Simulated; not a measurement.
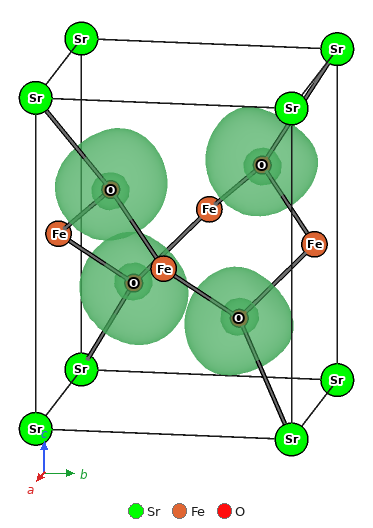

Figure. SrFe2O4. Isosurface of the electron localisation function at 0.65 (green), seen slightly off an axis. Only the valence region is drawn (cores and ρ < 0.01 e/Å³ removed). Sticks mark near contacts.

Space group P-42m; a generated structure, not necessarily the stable one; the SCF solution may not be the lowest one; the program warned that another magnetic order may lie lower; spin-polarised.

These are results of DFT PBE, scalar-relativistic, plane waves, PAW, not measurements.

Core electrons are frozen (PAW), and the valence fields are smoothed inside the atomic spheres.

Input

```
crystal:
  lattice:
    - [4.4584625535, 0.0, 0.0]
    - [0.0, 4.4584625535, 0.0]
    - [0.0, 0.0, 5.8190674667]
  atoms:
    - { symbol: Sr, position: [0.0, 0.0, 0.0] }
    - { symbol: Fe, position: [0.0, 0.5, 0.5], spin: 3.94 }
    - { symbol: Fe, position: [0.5, 0.0, 0.5], spin: 3.94 }
    - { symbol: O, position: [0.7510000588, 0.7510000588, 0.31369431], spin: 0.41 }
    - { symbol: O, position: [0.2489999412, 0.2489999412, 0.31369431], spin: 0.41 }
    - { symbol: O, position: [0.2489999412, 0.7510000588, 0.68630569], spin: 0.41 }
    - { symbol: O, position: [0.7510000588, 0.2489999412, 0.68630569], spin: 0.41 }
basis:
  ecutwfc: 420
kpoints:
  mp_grid: { grid: [8, 8, 6] }
hamiltonian:
  xc: pbe
scf:
  occupations: { method: gaussian, width: 0.01 }
output:
  forces: true
  stress: true
  eigenvalues: true
  populations: true
  write_density: true
  write_potential: true
  elf: true
  volumetric_format: npy
magnetization:
  spin_polarized: true
relax:
  adjacent_minimum: "off"
  f_tol: 0.01
  max_steps: 80
  cell: { stress_tol: 0.05 }
```

Run with:

```sh
dft run input.yaml --threads 1 --pin off --max-ram 2560MiB --backend cpu --events-out ev --progress --plain --runs-dir out
```

Below, planes, directions and counts refer to the conventional cell (a = 4.46 Å, b = 4.46 Å, c = 5.83 Å, α = 90.00°, β = 90.00°, γ = 90.00°).

The fields are those of the run's last geometry, not of the input's.

### Where are the electrons localised?

The ELF exceeds this value in four regions wrapped around O (the valence shell of each), counted in one cell of 7 atoms. Regions shared between cells count once.

Values along the shortest contacts:
Fe–O (1.91 Å): the ELF peaks at about 0.80 in the valence shell of O, 0.6 Å from its nucleus, and is about 0.20 at the midpoint (no localised pair shows between them). Sr–O (2.41 Å): the ELF is about 0.10 at the midpoint (a closed-shell, largely ionic contact).

Time and hardware: the PBE cell relaxation behind this (7 atoms in its input) took 2.8 min (wall time) on one thread of Intel Xeon 6975P-C (Granite Rapids), with a peak memory of 0.73 GiB. The host was shared, so the time is rough. The program was a development build.
